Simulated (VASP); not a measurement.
# GW on CdTe

Wanted: how far GW moves the Kohn-Sham levels of CdTe. The cell is of the zinc-blende type, one of the forms listed for this formula. The start is a cell from a database of measured crystal structures.

Main program and level: VASP 6.6.1; PBE; plane waves and PAW (Cd_GW, Te_GW), in the first sound run; inputs show where later runs differ.

### Step 1. The starting structure

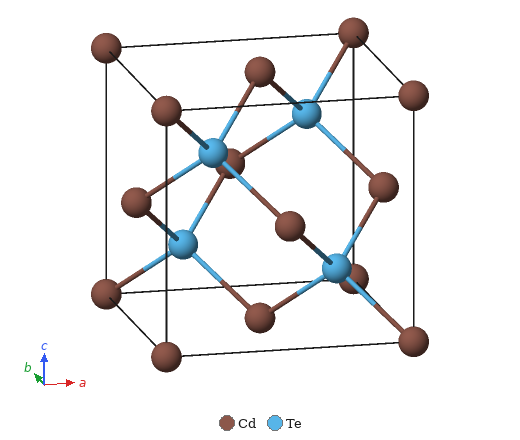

The cell as given, slightly off an axis (cadmium brown, tellurium blue). This picture shows the conventional cell, with its axes. Bonds to atoms that aren't drawn are left out. Some periodic images of atoms are drawn too.

Coordinates:

```
Cd Te
1.0
     0.00000    3.24000    3.24000
     3.24000    0.00000    3.24000
     3.24000    3.24000    0.00000
Cd Te
1 1
Direct
  0.00000 0.00000 0.00000
  0.25000 0.25000 0.25000
```

### Step 2. Ground state

The orbitals come from a self-consistent PBE run with a tight EDIFF and a narrow smearing. KPOINTS_OPT adds the bands along a path, which shows whether the mesh holds the band edges.

INCAR reads:

```
SYSTEM = CdTe
PREC = Accurate
ENCUT = 300
EDIFF = 1E-08
NELM = 100
ISMEAR = 0
SIGMA = 0.01
LREAL = .FALSE.
ALGO = Normal
GGA = PE
NBANDS = 15
LORBIT = 11
LWAVE = .TRUE.
LCHARG = .FALSE.
KPAR = 8
```

POSCAR reads:

```
CdTe
1.0
    0.0000000000      3.2400000000      3.2400000000
    3.2400000000      0.0000000000      3.2400000000
    3.2400000000      3.2400000000      0.0000000000
Cd Te
1 1
Direct
    0.0000000000      0.0000000000      0.0000000000
    0.2500000000      0.2500000000      0.2500000000
```

KPOINTS reads:

```
Automatic mesh
0
Gamma
4 4 4
0 0 0
```

KPOINTS_OPT reads:

```
Line mode
12
Line-mode
Reciprocal
  0.00000000   0.00000000   0.00000000 GAMMA
  0.50000000   0.00000000   0.50000000 X

  0.50000000   0.00000000   0.50000000 X
  0.50000000   0.25000000   0.75000000 W

  0.50000000   0.25000000   0.75000000 W
  0.37500000   0.37500000   0.75000000 K

  0.37500000   0.37500000   0.75000000 K
  0.00000000   0.00000000   0.00000000 GAMMA

  0.00000000   0.00000000   0.00000000 GAMMA
  0.50000000   0.50000000   0.50000000 L

  0.50000000   0.50000000   0.50000000 L
  0.62500000   0.25000000   0.62500000 U

  0.62500000   0.25000000   0.62500000 U
  0.50000000   0.25000000   0.75000000 W

  0.50000000   0.25000000   0.75000000 W
  0.50000000   0.50000000   0.50000000 L

  0.50000000   0.50000000   0.50000000 L
  0.37500000   0.37500000   0.75000000 K

  0.62500000   0.25000000   0.62500000 U
  0.50000000   0.00000000   0.50000000 X
```

Potentials, in the order of the species: Cd_GW and Te_GW (PBE family, release 64).

On the command line:

```
mpirun -np 8 vasp_std
```

Log:

```text
[banner, memory and clock lines left out]
running    8 mpi-ranks, on    1 nodes
 distrk:  each k-point on    1 cores,    8 groups
 distr:  one band on    1 cores,    1 groups

 POSCAR found type information on POSCAR CdTe
 POSCAR found :  2 types and       2 ions
|                                                                             |
|           W    W    AA    RRRRR   N    N  II  N    N   GGGG   !!!           |
|           W    W   A  A   R    R  NN   N  II  NN   N  G    G  !!!           |
|           W    W  A    A  R    R  N N  N  II  N N  N  G       !!!           |
|           W WW W  AAAAAA  RRRRR   N  N N  II  N  N N  G  GGG   !            |
|           WW  WW  A    A  R   R   N   NN  II  N   NN  G    G                |
|           W    W  A    A  R    R  N    N  II  N    N   GGGG   !!!           |
|                                                                             |
|     For optimal performance we recommend to set                             |
|       NCORE = 2 up to number-of-cores-per-socket                            |
|     NCORE specifies how many cores store one orbital (NPAR=cpu/NCORE).      |
|     This setting can greatly improve the performance of VASP for DFT.       |
|     The default, NCORE=1 might be grossly inefficient on modern             |
|     multi-core architectures or massively parallel machines. Do your        |
|     Unfortunately you need to use the default for GW and RPA                |
|     calculations (for HF NCORE is supported but not extensively tested      |
|     yet).                                                                   |
|                                                                             |

 LDA part: xc-table for (Slater+PW92), standard interpolation
 POSCAR, INCAR and KPOINTS ok, starting setup
 FFT: planning ... GRIDC
 FFT: planning ... GRID_SOFT
 FFT: planning ... GRID
 WAVECAR not read
 entering main loop
       N       E                     dE             d eps       ncg     rms          rms(c)
DAV:   1     0.588398933332E+02    0.58840E+02   -0.68495E+03   296   0.724E+02
DAV:   2    -0.265430588163E+01   -0.61494E+02   -0.60075E+02   338   0.205E+02
DAV:   3    -0.493141617790E+01   -0.22771E+01   -0.22712E+01   328   0.398E+01
DAV:   4    -0.499376039795E+01   -0.62344E-01   -0.62337E-01   392   0.746E+00
DAV:   5    -0.499536840017E+01   -0.16080E-02   -0.16080E-02   358   0.107E+00    0.487E+00
DAV:   6    -0.476367931719E+01    0.23169E+00   -0.37301E-01   353   0.736E+00    0.388E+00
DAV:   7    -0.474048686109E+01    0.23192E-01   -0.13379E-01   268   0.238E+00    0.144E+00
DAV:   8    -0.474083763547E+01   -0.35077E-03   -0.15586E-02   379   0.137E+00    0.201E-01
DAV:   9    -0.474105875872E+01   -0.22112E-03   -0.15199E-03   342   0.463E-01    0.431E-02
DAV:  10    -0.474111876974E+01   -0.60011E-04   -0.29964E-04   335   0.207E-01    0.209E-02
DAV:  11    -0.474113446625E+01   -0.15697E-04   -0.55524E-05   317   0.655E-02    0.808E-03
DAV:  12    -0.474113499076E+01   -0.52452E-06   -0.51272E-06   394   0.161E-02    0.376E-03
DAV:  13    -0.474113548032E+01   -0.48956E-06   -0.11271E-06   289   0.718E-03    0.369E-04
DAV:  14    -0.474113549035E+01   -0.10030E-07   -0.81398E-08   348   0.199E-03    0.355E-04
DAV:  15    -0.474113556339E+01   -0.73040E-07   -0.15059E-08   272   0.112E-03    0.161E-04
DAV:  16    -0.474113555617E+01    0.72273E-08   -0.15584E-09   260   0.315E-04
   1 F= -.47411356E+01 E0= -.47411356E+01  d E =-.436470E-27
 Start KPOINTS_OPT (optional k-point list driver)
k-point batch [1-8\120]
       N       E                     dE             ncg
DAV:   1     0.106759962728E+03   -0.78330E+03      304
DAV:   2    -0.373764091527E+03   -0.48052E+03      324
DAV:   3    -0.392469590546E+03   -0.18705E+02      325
DAV:   4    -0.393338322328E+03   -0.86873E+00      359
DAV:   5    -0.393359651409E+03   -0.21329E-01      332
DAV:   6    -0.393360485654E+03   -0.83424E-03      359
DAV:   7    -0.393360496636E+03   -0.10982E-04      348
DAV:   8    -0.393360497018E+03   -0.38166E-06      373
DAV:   9    -0.393360497021E+03   -0.37577E-08      268
[...]
k-point batch [113-120\120]
       N       E                     dE             ncg
DAV:   1     0.142927169587E+02   -0.34847E+04      304
DAV:   2    -0.441998227592E+03   -0.45629E+03      345
DAV:   3    -0.457920989096E+03   -0.15923E+02      332
DAV:   4    -0.458655488340E+03   -0.73450E+00      381
DAV:   5    -0.458668486330E+03   -0.12998E-01      340
DAV:   6    -0.458669257891E+03   -0.77156E-03      410
DAV:   7    -0.458669266456E+03   -0.85646E-05      305
DAV:   8    -0.458669266818E+03   -0.36168E-06      379
DAV:   9    -0.458669266824E+03   -0.62695E-08      278
 writing wavefunctions
```

Wall time 19 s (8 MPI ranks of AMD EPYC 7R43, shared host); peak memory 1.1 GiB.

Lines that name or quote the potential files are left out of all logs, and their timing lines are given in words.

From OUTCAR (step 2):

```text
ion  position               nearest neighbor table
   1  0.000  0.000  0.000-   2 2.81   2 2.81   2 2.81   2 2.81
   2  0.250  0.250  0.250-   1 2.81   1 2.81   1 2.81   1 2.81

  LATTYP: Found a face centered cubic cell.
 ALAT       =     6.4800000000

 Subroutine GETGRP returns: Found 24 space group operations
 (whereof 24 operations were pure point group operations)

The static configuration has the point symmetry T_d .

 Found      8 irreducible k-points:

   k-points           NKPTS =      8   k-points in BZ     NKDIM =      8   number of bands    NBANDS=     15

   dimension x,y,z NGX =    28 NGY =   28 NGZ =   28
   dimension x,y,z NGXF=    56 NGYF=   56 NGZF=   56

   ENCUT  =  300.0 eV  22.05 Ry    4.70 a.u.   6.47  6.47  6.47*2*pi/ulx,y,z

   NELECT =      18.0000    total number of electrons

 k-points in reciprocal lattice and weights: Automatic mesh
   0.00000000  0.00000000  0.00000000       0.016
   0.25000000  0.00000000  0.00000000       0.125
   0.50000000  0.00000000  0.00000000       0.062
   0.25000000  0.25000000  0.00000000       0.094
   0.50000000  0.25000000  0.00000000       0.375
  -0.25000000  0.25000000  0.00000000       0.188
   0.50000000  0.50000000  0.00000000       0.047
  -0.25000000  0.50000000  0.25000000       0.094

 average (electrostatic) potential at core
       1 -68.7342       2 -90.3239

 E-fermi :   3.4218

 k-point     1 :       0.0000    0.0000    0.0000
  band No.  band energies     occupation
    ...
      5      -4.6964      2.00000
      6      -4.6964      2.00000
      7       3.3478      2.00000
      8       3.3478      2.00000
      9       3.3478      2.00000
     10       4.0988      0.00000
     11       7.9379      0.00000
     12       7.9379      0.00000
     13       7.9379      0.00000
     14      10.7933      0.00000
    ...

 k-point     2 :       0.2500    0.0000    0.0000
  band No.  band energies     occupation
    ...
      5      -4.6965      2.00000
      6      -4.6965      2.00000
      7       0.6123      2.00000
      8       2.9171      2.00000
      9       2.9171      2.00000
     10       5.3185      0.00000
     11       8.4905      0.00000
     12       8.4905      0.00000
     13       8.7020      0.00000
     14      11.6217      0.00000
    ...

 k-point     3 :       0.5000    0.0000    0.0000
  band No.  band energies     occupation
    ...
      5      -4.6868      2.00000
      6      -4.3395      2.00000
      7      -1.0912      2.00000
      8       2.5693      2.00000
      9       2.5693      2.00000
     10       5.1468      0.00000
     11       8.5322      0.00000
     12       8.5323      0.00000
     13      10.4038      0.00000
     14      11.9778      0.00000
    ...

  Total        1.1309259      1.1309259      1.1309259      0.0000000      0.0000000     -0.0000000
  in kB       26.6366556     26.6366556     26.6366556      0.0000000      0.0000000     -0.0000000
  external PRESSURE =      26.6366556 kB  Pullay stress =       0.0000000 kB

  energy-cutoff  :      300.00
  volume of cell :       68.02
      direct lattice vectors                 reciprocal lattice vectors
     0.000000000  3.240000000  3.240000000    -0.154320988  0.154320988  0.154320988
     3.240000000  0.000000000  3.240000000     0.154320988 -0.154320988  0.154320988
     3.240000000  3.240000000  0.000000000     0.154320988  0.154320988 -0.154320988

 POSITION                                       TOTAL-FORCE (eV/Angst)
 -----------------------------------------------------------------------------------
      0.00000      0.00000      0.00000        -0.000000     -0.000000     -0.000000
      1.62000      1.62000      1.62000         0.000000      0.000000      0.000000
 -----------------------------------------------------------------------------------
    total drift:                                0.000001      0.000001      0.000001

  FREE ENERGIE OF THE ION-ELECTRON SYSTEM (eV)
  ---------------------------------------------------
  free  energy   TOTEN  =        -4.7411355562 eV

  energy  without entropy=       -4.7411355562  energy(sigma->0) =       -4.74113556

 total charge
# of ion       s       p       d       f       tot
--------------------------------------------------
    1        0.541   0.413   9.664   0.013  10.629
    2        1.560   2.660   0.045   0.000   4.264
--------------------------------------------------
tot          2.100   3.072   9.708   0.013  14.893

[... 3 further parts left out ...]
```

Numbers from this step:

| Item | Value |
| --- | --- |
| free energy (TOTEN) | -4.741 eV |
| Fermi energy | 3.422 eV |
| pressure | 2.664 GPa |
| least gap on mesh and path | 0.7510 eV |
| least direct gap on mesh and path | 0.7510 eV |

The highest empty bands on the path are converged less tightly, to about 0.1 eV. Electronic bands along the path, in eV, zero at the valence-band top; v1 is the highest filled band, c1 the lowest empty one:

```csv
point,v4,v3,v2,v1,c1,c2,c3,c4
Γ,-8.04,0.00,0.00,0.00,0.75,4.59,4.59,4.59
X,-7.55,-4.32,-1.87,-1.87,2.59,2.66,8.82,9.12
W,-7.46,-4.20,-2.33,-2.21,4.24,4.67,5.55,6.30
K,-7.50,-4.22,-2.56,-1.55,2.88,4.51,7.34,7.45
Γ,-8.04,0.00,0.00,0.00,0.75,4.59,4.59,4.59
L,-7.69,-4.44,-0.78,-0.78,1.80,5.18,5.18,7.06
U,-7.50,-4.22,-2.56,-1.55,2.88,4.51,7.34,7.45
W,-7.46,-4.20,-2.33,-2.21,4.24,4.67,5.55,6.30
L,-7.69,-4.44,-0.78,-0.78,1.80,5.18,5.18,7.06
K,-7.50,-4.22,-2.56,-1.55,2.88,4.51,7.34,7.45
jump to U,-7.50,-4.22,-2.56,-1.55,2.88,4.51,7.34,7.45
X,-7.55,-4.32,-1.87,-1.87,2.59,2.66,8.82,9.12
```

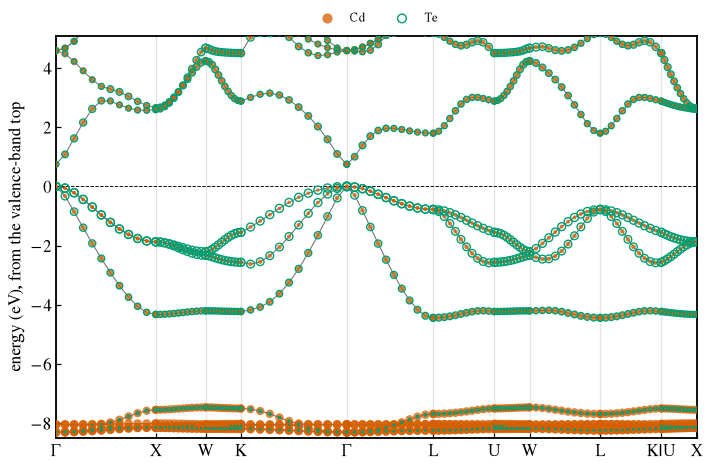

Electronic bands along the path; dots are coloured as in the legend, and their area grows with the weight.

The cell has a gap of 0.751 eV on mesh and path and a pressure of +2.7 GPa, which holds the misfit of the given cell and coordinates with this functional, and any error of cutoff, mesh and data sets. Spin-orbit coupling is left out, which can shift or reorder these edges.

### Step 3. Empty bands, functional PBE

ALGO = Exact makes the empty bands from the converged ground state in one step. LOPTICS writes the k-derivatives of the orbitals (WAVEDER), which give the long-wavelength limit of the screening.

INCAR reads:

```
SYSTEM = CdTe
PREC = Accurate
ENCUT = 300
ISMEAR = 0
SIGMA = 0.01
LREAL = .FALSE.
GGA = PE
NBANDS = 440
ALGO = Exact
NELM = 1
LWAVE = .TRUE.
LCHARG = .FALSE.
LOPTICS = .TRUE.
NEDOS = 1000
CSHIFT = 0.1
```

POSCAR is that of step 2.

KPOINTS is that of step 2.

On the command line:

```
mpirun -np 8 vasp_std
```

Log:

```text
[banner, memory and clock lines left out]
running    8 mpi-ranks, on    1 nodes
 distrk:  each k-point on    8 cores,    1 groups
 distr:  one band on    1 cores,    8 groups

 POSCAR found type information on POSCAR CdTe
 POSCAR found :  2 types and       2 ions
 [... a notice as in an earlier step ...]

 LDA part: xc-table for (Slater+PW92), standard interpolation
 found WAVECAR, reading the header
  number of bands has changed, file:    15 present:   440
  trying to continue reading WAVECAR, but it might fail
 POSCAR, INCAR and KPOINTS ok, starting setup
 FFT: planning ... GRIDC
 FFT: planning ... GRID_SOFT
 FFT: planning ... GRID
 reading WAVECAR
 random initialization beyond band           15
 the WAVECAR file was read successfully
 initial charge from wavefunction
 entering main loop
       N       E                     dE             d eps       ncg     rms          rms(c)
DIA:   1    -0.474113555222E+01   -0.47411E+01    0.00000E+00     0   0.000E+00
   1 F= -.47411356E+01 E0= -.47411356E+01  d E =-.196530E-29
 writing wavefunctions
 optical routines
 imaginary and real dielectric function
 recalculating local potential from charge density
 direction            1
 direction            2
 direction            3
```

It took 9.4 s on 8 MPI ranks; peak memory 0.85 GiB.

OUTCAR, selected parts (step 3):

```text
The static configuration has the point symmetry T_d .

 Found      8 irreducible k-points:

   k-points           NKPTS =      8   k-points in BZ     NKDIM =      8   number of bands    NBANDS=    440

   NELECT =      18.0000    total number of electrons

 E-fermi :   3.4253

  Total        1.1308754      1.1308754      1.1308754     -0.0000000     -0.0000000      0.0000000
  in kB       26.6354675     26.6354675     26.6354675     -0.0000000     -0.0000000      0.0000000
  external PRESSURE =      26.6354675 kB  Pullay stress =       0.0000000 kB

 POSITION                                       TOTAL-FORCE (eV/Angst)
 -----------------------------------------------------------------------------------
      0.00000      0.00000      0.00000        -0.000000      0.000000      0.000000
      1.62000      1.62000      1.62000         0.000000     -0.000000     -0.000000
 -----------------------------------------------------------------------------------
    total drift:                                0.000001      0.000001      0.000001

  FREE ENERGIE OF THE ION-ELECTRON SYSTEM (eV)
  ---------------------------------------------------
  free  energy   TOTEN  =        -4.7411355522 eV

  energy  without entropy=       -4.7411355522  energy(sigma->0) =       -4.74113555

 plasma frequency squared (from intraband transitions) (eV^2)
  --------------------------------------------------------------------------------------
       0.000       0.000       0.000
       0.000       0.000       0.000
       0.000       0.000       0.000

[... 14 parts as in an earlier step ...]
```

WAVECAR now holds 440 bands for 18 electrons. Its independent-particle dielectric tensor has xx, yy, zz = 28.3, 28.3, 28.3 on this mesh, which isn't tested for convergence in mesh or bands and lacks local fields.

(Continued in part 2 of 4.)

[Lines on the potential files, build, host, timing and source positions are cut from VASP's logs without a mark.]

[Logs are printed without paths, hosts, clocks, repeated set-up lines and the standing remarks that a program may print on its own settings, such as how far it seeks lower states.]

[Hosts, paths, dates, database ids (printed as entryN), source tags and the programs' standing remarks are cut or masked in the printed files.]

[Pressures printed for these runs are not shown converged in the cutoff: they can be off by several GPa and have the wrong sign.]

[In band tables of VASP the shares of atoms and orbitals are scaled to a sum of 1 inside the atoms' spheres.]
